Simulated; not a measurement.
# Te_H in AlH₃: formation energy and charge states

Te on an H site (Te_H) in AlH₃ (R3̄c), in a supercell of 64 atoms, by PBEsol. Formation energies are given with chemical potentials of the pure elements. For H that is the H-rich limit. Other conditions shift all charge states alike, by an amount that depends on the compounds of Te too. The solid line is the lowest formation energy, dotted lines continue each charge state, and the slope is the charge.

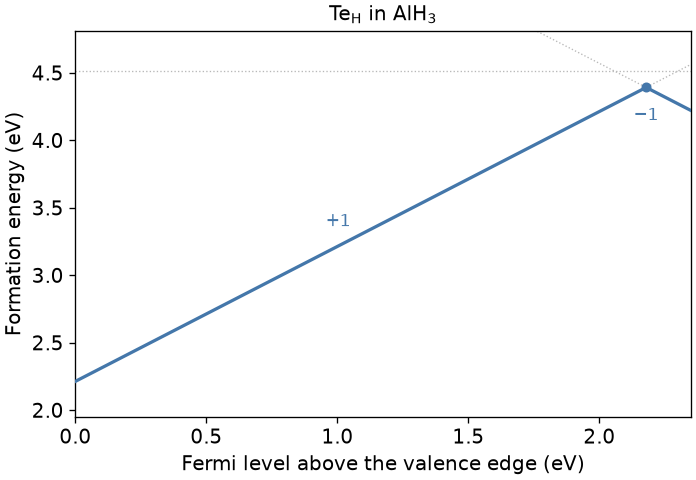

**Which charge state is the lowest with the Fermi level 1.9 eV above the valence edge, and what does the defect cost there?** +1, at 4.11 eV.

**Where is the level ε(+1/−1)?** 2.18 eV above the valence edge, which is 0.17 eV below the conduction edge.

**Does it act as a donor or an acceptor when the Fermi level is in the middle of the gap?** As a donor: it is positively charged.

Levels within about 0.2 eV of a band edge can't be told from shallow ones in a cell of 64 atoms. Charge states from +1 to −1 were run. The corrections for finite cell size reach 1.00 eV. PBEsol gives a gap of 2.35 eV, probably less than the measured one, and it can misplace deep levels by several tenths of an eV. Te is taken from the pure element. If one of its compounds is more stable under these conditions, the defect costs more, by the same amount in every charge state. The host's structure is taken as given; whether AlH₃ has it at room conditions isn't tested.

Values given without a source come from calculations.

Measured cost of this study's runs, whether or not they are used above, all on 4 threads of Arm Neoverse V1, shared host:

| run | level | formula | atoms | charge | k-mesh | cutoff | runs | wall time |
| --- | --- | --- | --- | --- | --- | --- | --- | --- |
| relaxation of atoms | PBEsol | Al16TeH47 | 64 | -1 | 1×1×1 | 420 eV | 1 | 24 s |
| relaxation of atoms | PBEsol, spin-polarised | Al16TeH47 | 64 | 0 | 1×1×1 | 420 eV | 1 | 47 s |
| relaxation of atoms | PBEsol | Al16TeH47 | 64 | +1 | 1×1×1 | 420 eV | 1 | 38 s |
| relaxation of atoms and bands | PBEsol | AlH3 | 8 | 0 | 2×2×2 | 420 eV | 1 | 1.8 s |
| SCF, from a saved state | PBEsol | Al16TeH47 | 64 | -1 | 2×2×2 | 420 eV | 1 | 16 s |
| SCF, from a saved state | PBEsol, spin-polarised | Al16TeH47 | 64 | 0 | 2×2×2 | 420 eV | 2 | 29 to 34 s each |
| SCF and fields at the nuclei, from a saved state | PBEsol, spin-polarised | Al16TeH47 | 64 | 0 | 2×2×2 | 420 eV | 1 | 36 s |
| SCF, from a saved state | PBEsol | Al16TeH47 | 64 | +1 | 2×2×2 | 420 eV | 1 | 16 s |
| SCF and bands | PBEsol | AlH3 | 8 | 0 | 4×4×4 | 420 eV | 1 | 1.7 s |
| place-levels (post-processing) | PBEsol | Al16TeH47 | 64 | 0 | – | – | 1 | 0.31 s |

Each time is that of one step. Some steps read the files of earlier runs, which need not all be listed here.
